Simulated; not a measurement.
**ClH₃O₃Si: a short trajectory**

Aim: follow ClH₃O₃Si for 50 steps with a Langevin thermostat (1500 K) and see how far bonds stretch and how energy moves between motion and potential.

Method: BLYP/def2-SVP with D4 dispersion; program: unnamed code, Gaussian basis.

**1. Structure used throughout**

An earlier PBE0-D4 in a triple-zeta def2 set relaxation fixed the geometry.

SMILES `O[Si](O)(O)Cl`, 8 atoms, charge 0, spin multiplicity 1.

Atoms are counted from 1 here; the program's logs count them from 0.

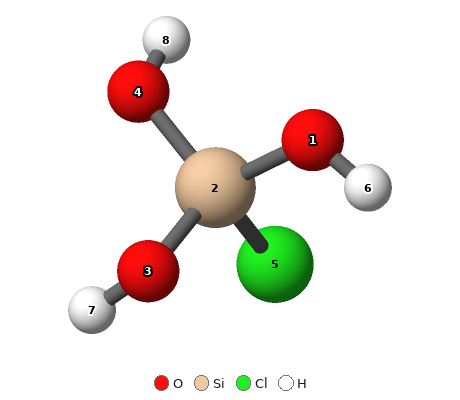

The geometry (oxygen red, silicon light orange, chlorine green, hydrogen white); atoms are numbered from 1 in the order of the file.

**2. Dynamics**

The input, in.yaml:

```yaml
crystal:
  periodic: [false, false, false]
  atoms:
    - {symbol: O, position_ang: [-0.816870, 0.285161, 1.342948]}
    - {symbol: Si, position_ang: [-0.004708, -0.000025, -0.029030]}
    - {symbol: O, position_ang: [1.347603, 0.890971, -0.054381]}
    - {symbol: O, position_ang: [0.379001, -1.571168, -0.116094]}
    - {symbol: Cl, position_ang: [-1.185529, 0.504771, -1.638951]}
    - {symbol: H, position_ang: [-1.176878, 1.162285, 1.481673]}
    - {symbol: H, position_ang: [1.882951, 0.878220, -0.849017]}
    - {symbol: H, position_ang: [-0.333468, -2.207315, -0.192949]}
basis:
  gaussian: {orbitals: def2-SVP}
hamiltonian: {xc: {name: BLYP}, dispersion: d4}
md: {timestep: 1 fs, n_steps: 50, ensemble: nvt_langevin, temperature: 1500, initial_velocities: maxwell_boltzmann, friction: 0.01, seed: 956}
```

Command:

```bash
> dft run in.yaml --threads 4 --pin off --events-out ev --progress --plain --max-ram 10444MiB
```

Output:

```text
Functional definition: BLYP
  name "BLYP"
  cite "Becke, Phys. Rev. A 38, 3098 (1988) doi:10.1103/PhysRevA.38.3098"
  cite "Lee, Yang & Parr, Phys. Rev. B 37, 785 (1988) doi:10.1103/PhysRevB.37.785"
  parameter beta = 0.0042
  parameter a = 0.04918
  parameter b = 0.132
  parameter c = 0.2533
  parameter d = 0.349
  exchange = b88_x(beta = beta)
  correlation = lyp_c(a = a, b = b, c = c, d = d)
994 factors; their error is unknown
mean field evaluation 1: about -26567.5284 eV, gradient 9.5e1 eV
mean field evaluation 2: about -26518.3286 eV, gradient 1.8e2 eV
mean field evaluation 4: about -26582.6241 eV, gradient 6.0e0 eV
mean field evaluation 8: about -26582.6504 eV, gradient 7.1e-2 eV
mean field -26582.65044349 eV, -976.8943854305 hartree, gradient 3.5e-5 eV, S^2 0.000000; 0 other end points of the search recorded, 0 dependent functions left out
the calculation of the forces begins
reference -26582.65072254 eV, -976.8943956854 hartree; 29, 29 occupied and 64, 64 virtual orbitals, 994 factors
md step     0: t =     0.00 fs  T =  1312.5 K  F+E_penalty+E_count = -26583.08970878 eV  E_kin = 1.357230 eV  (25 SCF iters)
these checks for a lower state are left out or cut short: starts, cluster_reference, orbital_swaps, neighbouring_geometries, increment
994 factors; their error is unknown
mean field evaluation 16: about -26582.5694 eV, gradient 4.8e0 eV
mean field -26582.56588613 eV, -976.8912780050 hartree, gradient 5.1e-6 eV, S^2 0.000000; 0 other end points of the search recorded, 0 dependent functions left out
the calculation of the forces begins
reference -26582.56616740 eV, -976.8912883414 hartree; 29, 29 occupied and 64, 64 virtual orbitals, 994 factors
md step     1: t =     1.00 fs  T =  1369.2 K  F+E_penalty+E_count = -26583.00556663 eV  E_kin = 1.415819 eV  (28 SCF iters, 5 dispersion substeps)
these checks for a lower state are left out or cut short: starts, cluster_reference, orbital_swaps, neighbouring_geometries, increment
994 factors; their error is unknown
mean field -26582.41937200 eV, -976.8858937101 hartree, gradient 2.6e-5 eV, S^2 0.000000; 0 other end points of the search recorded, 0 dependent functions left out
the calculation of the forces begins
reference -26582.41965635 eV, -976.8859041597 hartree; 29, 29 occupied and 64, 64 virtual orbitals, 994 factors
md step     2: t =     2.00 fs  T =  1287.1 K  F+E_penalty+E_count = -26582.85921641 eV  E_kin = 1.330920 eV  (27 SCF iters, 5 dispersion substeps)
[... from here on, the SCF cycles and remarks between the steps are left out ...]
md step     3: t =     3.00 fs  T =  1227.9 K  F+E_penalty+E_count = -26582.79640930 eV  E_kin = 1.269728 eV  (28 SCF iters, 5 dispersion substeps)
md step     4: t =     4.00 fs  T =  1231.4 K  F+E_penalty+E_count = -26582.74236567 eV  E_kin = 1.273344 eV  (30 SCF iters, 5 dispersion substeps)
md step     5: t =     5.00 fs  T =  1189.1 K  F+E_penalty+E_count = -26582.64532808 eV  E_kin = 1.229597 eV  (29 SCF iters, 5 dispersion substeps)
md step     6: t =     6.00 fs  T =  1155.6 K  F+E_penalty+E_count = -26582.54881357 eV  E_kin = 1.194986 eV  (29 SCF iters, 5 dispersion substeps)
md step     7: t =     7.00 fs  T =  1091.7 K  F+E_penalty+E_count = -26582.51759076 eV  E_kin = 1.128937 eV  (26 SCF iters, 5 dispersion substeps)
md step     8: t =     8.00 fs  T =  1010.0 K  F+E_penalty+E_count = -26582.57366437 eV  E_kin = 1.044420 eV  (29 SCF iters, 5 dispersion substeps)
md step     9: t =     9.00 fs  T =   994.0 K  F+E_penalty+E_count = -26582.61938622 eV  E_kin = 1.027871 eV  (29 SCF iters, 5 dispersion substeps)
md step    10: t =    10.00 fs  T =  1037.6 K  F+E_penalty+E_count = -26582.58493516 eV  E_kin = 1.072987 eV  (29 SCF iters, 5 dispersion substeps)
md step    11: t =    11.00 fs  T =  1082.2 K  F+E_penalty+E_count = -26582.58631406 eV  E_kin = 1.119125 eV  (29 SCF iters, 5 dispersion substeps)
md step    12: t =    12.00 fs  T =  1189.2 K  F+E_penalty+E_count = -26582.66652333 eV  E_kin = 1.229776 eV  (30 SCF iters, 5 dispersion substeps)
md step    13: t =    13.00 fs  T =  1330.8 K  F+E_penalty+E_count = -26582.70763113 eV  E_kin = 1.376188 eV  (30 SCF iters, 5 dispersion substeps)
md step    14: t =    14.00 fs  T =  1234.6 K  F+E_penalty+E_count = -26582.68971271 eV  E_kin = 1.276650 eV  (29 SCF iters, 5 dispersion substeps)
md step    15: t =    15.00 fs  T =  1207.2 K  F+E_penalty+E_count = -26582.66665467 eV  E_kin = 1.248381 eV  (29 SCF iters, 5 dispersion substeps)
md step    16: t =    16.00 fs  T =  1329.8 K  F+E_penalty+E_count = -26582.65532992 eV  E_kin = 1.375135 eV  (28 SCF iters, 5 dispersion substeps)
md step    17: t =    17.00 fs  T =  1469.5 K  F+E_penalty+E_count = -26582.65387286 eV  E_kin = 1.519610 eV  (28 SCF iters, 5 dispersion substeps)
md step    18: t =    18.00 fs  T =  1336.7 K  F+E_penalty+E_count = -26582.60056933 eV  E_kin = 1.382235 eV  (27 SCF iters, 5 dispersion substeps)
md step    19: t =    19.00 fs  T =  1252.0 K  F+E_penalty+E_count = -26582.47588454 eV  E_kin = 1.294671 eV  (29 SCF iters, 5 dispersion substeps)
md step    20: t =    20.00 fs  T =  1139.3 K  F+E_penalty+E_count = -26582.37493940 eV  E_kin = 1.178158 eV  (29 SCF iters, 5 dispersion substeps)
md step    21: t =    21.00 fs  T =  1033.7 K  F+E_penalty+E_count = -26582.27448980 eV  E_kin = 1.068926 eV  (30 SCF iters, 5 dispersion substeps)
md step    22: t =    22.00 fs  T =   918.6 K  F+E_penalty+E_count = -26582.13295289 eV  E_kin = 0.949927 eV  (29 SCF iters, 5 dispersion substeps)
md step    23: t =    23.00 fs  T =   810.8 K  F+E_penalty+E_count = -26582.01645455 eV  E_kin = 0.838397 eV  (27 SCF iters, 5 dispersion substeps)
md step    24: t =    24.00 fs  T =   913.3 K  F+E_penalty+E_count = -26581.97074596 eV  E_kin = 0.944440 eV  (27 SCF iters, 5 dispersion substeps)
md step    25: t =    25.00 fs  T =   980.8 K  F+E_penalty+E_count = -26581.98895697 eV  E_kin = 1.014224 eV  (27 SCF iters, 5 dispersion substeps)
md step    26: t =    26.00 fs  T =  1071.5 K  F+E_penalty+E_count = -26582.03541782 eV  E_kin = 1.108033 eV  (29 SCF iters, 5 dispersion substeps)
md step    27: t =    27.00 fs  T =  1346.8 K  F+E_penalty+E_count = -26582.08443725 eV  E_kin = 1.392693 eV  (29 SCF iters, 5 dispersion substeps)
md step    28: t =    28.00 fs  T =  1599.2 K  F+E_penalty+E_count = -26582.14422942 eV  E_kin = 1.653737 eV  (29 SCF iters, 5 dispersion substeps)
md step    29: t =    29.00 fs  T =  1795.4 K  F+E_penalty+E_count = -26582.30385299 eV  E_kin = 1.856590 eV  (29 SCF iters, 5 dispersion substeps)
md step    30: t =    30.00 fs  T =  2064.3 K  F+E_penalty+E_count = -26582.47442937 eV  E_kin = 2.134700 eV  (29 SCF iters, 5 dispersion substeps)
md step    31: t =    31.00 fs  T =  2072.0 K  F+E_penalty+E_count = -26582.56892233 eV  E_kin = 2.142568 eV  (30 SCF iters, 5 dispersion substeps)
md step    32: t =    32.00 fs  T =  2180.3 K  F+E_penalty+E_count = -26582.60911760 eV  E_kin = 2.254571 eV  (30 SCF iters, 5 dispersion substeps)
md step    33: t =    33.00 fs  T =  2105.8 K  F+E_penalty+E_count = -26582.60355390 eV  E_kin = 2.177576 eV  (30 SCF iters, 5 dispersion substeps)
md step    34: t =    34.00 fs  T =  1941.4 K  F+E_penalty+E_count = -26582.56389443 eV  E_kin = 2.007600 eV  (30 SCF iters, 5 dispersion substeps)
md step    35: t =    35.00 fs  T =  2053.2 K  F+E_penalty+E_count = -26582.53541871 eV  E_kin = 2.123165 eV  (30 SCF iters, 5 dispersion substeps)
md step    36: t =    36.00 fs  T =  1908.7 K  F+E_penalty+E_count = -26582.49177233 eV  E_kin = 1.973778 eV  (30 SCF iters, 5 dispersion substeps)
md step    37: t =    37.00 fs  T =  1798.5 K  F+E_penalty+E_count = -26582.35858409 eV  E_kin = 1.859820 eV  (28 SCF iters, 5 dispersion substeps)
md step    38: t =    38.00 fs  T =  1754.6 K  F+E_penalty+E_count = -26582.23353196 eV  E_kin = 1.814371 eV  (29 SCF iters, 5 dispersion substeps)
md step    39: t =    39.00 fs  T =  1731.9 K  F+E_penalty+E_count = -26582.20131548 eV  E_kin = 1.790894 eV  (29 SCF iters, 5 dispersion substeps)
md step    40: t =    40.00 fs  T =  1775.7 K  F+E_penalty+E_count = -26582.11853798 eV  E_kin = 1.836265 eV  (29 SCF iters, 5 dispersion substeps)
md step    41: t =    41.00 fs  T =  1837.8 K  F+E_penalty+E_count = -26582.06097791 eV  E_kin = 1.900465 eV  (30 SCF iters, 5 dispersion substeps)
md step    42: t =    42.00 fs  T =  1805.9 K  F+E_penalty+E_count = -26582.07183109 eV  E_kin = 1.867433 eV  (30 SCF iters, 5 dispersion substeps)
md step    43: t =    43.00 fs  T =  1791.2 K  F+E_penalty+E_count = -26582.16425785 eV  E_kin = 1.852295 eV  (30 SCF iters, 5 dispersion substeps)
md step    44: t =    44.00 fs  T =  2019.0 K  F+E_penalty+E_count = -26582.35110429 eV  E_kin = 2.087822 eV  (30 SCF iters, 5 dispersion substeps)
md step    45: t =    45.00 fs  T =  2160.6 K  F+E_penalty+E_count = -26582.53766135 eV  E_kin = 2.234197 eV  (29 SCF iters, 5 dispersion substeps)
md step    46: t =    46.00 fs  T =  2353.7 K  F+E_penalty+E_count = -26582.64129182 eV  E_kin = 2.433882 eV  (27 SCF iters, 5 dispersion substeps)
md step    47: t =    47.00 fs  T =  2421.0 K  F+E_penalty+E_count = -26582.71120418 eV  E_kin = 2.503459 eV  (28 SCF iters, 5 dispersion substeps)
md step    48: t =    48.00 fs  T =  2361.3 K  F+E_penalty+E_count = -26582.73656568 eV  E_kin = 2.441803 eV  (29 SCF iters, 5 dispersion substeps)
md step    49: t =    49.00 fs  T =  2164.1 K  F+E_penalty+E_count = -26582.73516463 eV  E_kin = 2.237846 eV  (27 SCF iters, 5 dispersion substeps)
these checks for a lower state are left out or cut short: starts, cluster_reference, orbital_swaps, neighbouring_geometries, increment
994 factors; their error is unknown
mean field -26582.31655819 eV, -976.8821153723 hartree, gradient 2.5e-5 eV, S^2 0.000000; 0 other end points of the search recorded, 0 dependent functions left out
the calculation of the forces begins
reference -26582.31685211 eV, -976.8821261736 hartree; 29, 29 occupied and 64, 64 virtual orbitals, 994 factors
994 factors; their error is unknown
mean field -26582.31655819 eV, -976.8821153723 hartree, gradient 2.5e-5 eV, S^2 0.000000; 1 other end points of the search recorded, 0 dependent functions left out
the calculation of the forces begins
reference -26582.31685211 eV, -976.8821261736 hartree; 29, 29 occupied and 64, 64 virtual orbitals, 994 factors
md step    50: t =    50.00 fs  T =  2190.5 K  F+E_penalty+E_count = -26582.74104738 eV  E_kin = 2.265111 eV  (29 SCF iters, 5 dispersion substeps)
Total energy: -26582.74134130 eV, -976.8977258635 hartree
Atom 0 at    -1.107740     0.597019     1.089078 Å, force     1.363778     0.880533     0.388244 eV/Å
Atom 1 at    -0.044613     0.022025    -0.042276 Å, force     0.416999     1.408181     0.058972 eV/Å
Atom 2 at     1.161388     1.245408    -0.069313 Å, force    -0.685543    -0.926135    -0.080674 eV/Å
Atom 3 at     0.523315    -1.495078     0.378503 Å, force     1.538472     0.222538     0.091099 eV/Å
Atom 4 at    -1.337315    -0.048337    -1.715774 Å, force     0.729986    -0.303993    -0.080866 eV/Å
Atom 5 at    -1.905969     0.098145     1.202678 Å, force    -1.108150    -0.687923     0.080673 eV/Å
Atom 6 at     2.024605     1.325318    -0.537214 Å, force    -0.804203    -0.493945     0.092772 eV/Å
Atom 7 at     1.465281    -1.457446     0.748961 Å, force    -1.451338    -0.099255    -0.550220 eV/Å
Dipole moment:     0.510582    -0.186430     0.068512 e Å
```

It took 31 s on 4 threads of AMD EPYC 7R13, shared host.

**3. The trajectory**

One row in 4; energies are counted from the first frame:

```tsv
time (fs)	T (K)	potential (meV)	Si2–O3 (Å)
0.0	1312	0.0	1.620
4.0	1231	347.3	1.549
8.0	1010	516.0	1.558
12.0	1189	423.2	1.618
16.0	1330	434.4	1.711
20.0	1139	714.8	1.789
24.0	913	1119.0	1.804
28.0	1599	945.5	1.758
32.0	2180	480.6	1.661
36.0	1909	597.9	1.563
40.0	1776	971.2	1.514
44.0	2019	738.6	1.552
48.0	2361	353.1	1.654
```

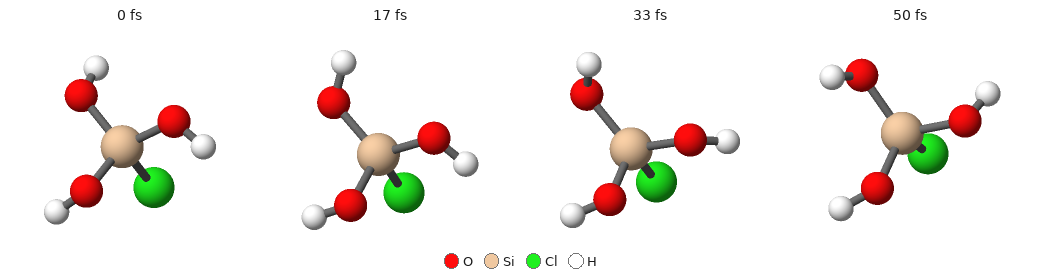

Four frames; sticks are those of the first frame.

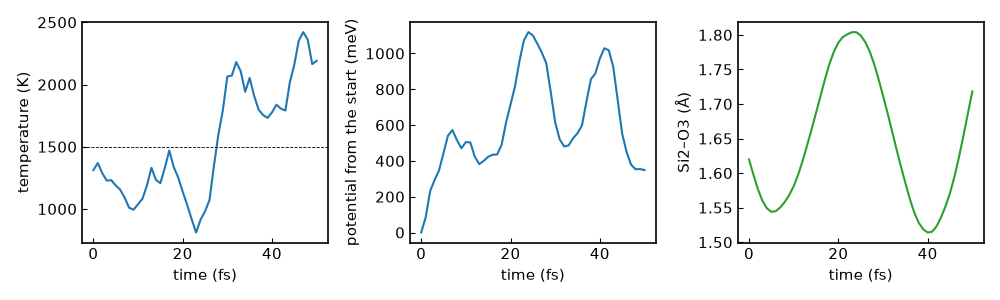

Temperature (the set value dashed), potential energy and the bond that swings most.

Positions (Å) and forces (eV/Å) at 50.0 fs:

```xyz
8

O    -1.108    0.597    1.089    1.364    0.881    0.388
Si   -0.045    0.022   -0.042    0.417    1.408    0.059
O     1.161    1.245   -0.069   -0.686   -0.926   -0.081
O     0.523   -1.495    0.379    1.538    0.223    0.091
Cl   -1.337   -0.048   -1.716    0.730   -0.304   -0.081
H    -1.906    0.098    1.203   -1.108   -0.688    0.081
H     2.025    1.325   -0.537   -0.804   -0.494    0.093
H     1.465   -1.457    0.749   -1.451   -0.099   -0.550
```

**4. Summary of results**

| quantity | value |
| --- | --- |
| length | 50 steps of 1.0 fs |
| temperature, first and last frame | 1312, 2190 K |
| temperature, second half | mean 1896 K, from 981 to 2421 K |
| swing of the potential | 1119 meV |
| range of Si2–O3 | 1.514 to 1.804 Å |

What this shows: The temperature starts at 1312 K and ranges from 811 to 2421 K; in so small a system it swings widely. The first value differs from the one set because the log counts other degrees of freedom than the draw of velocities did. Si2–O3 swings most, by 0.29 Å; no bond breaks. A run of 50 fs gives no averages.
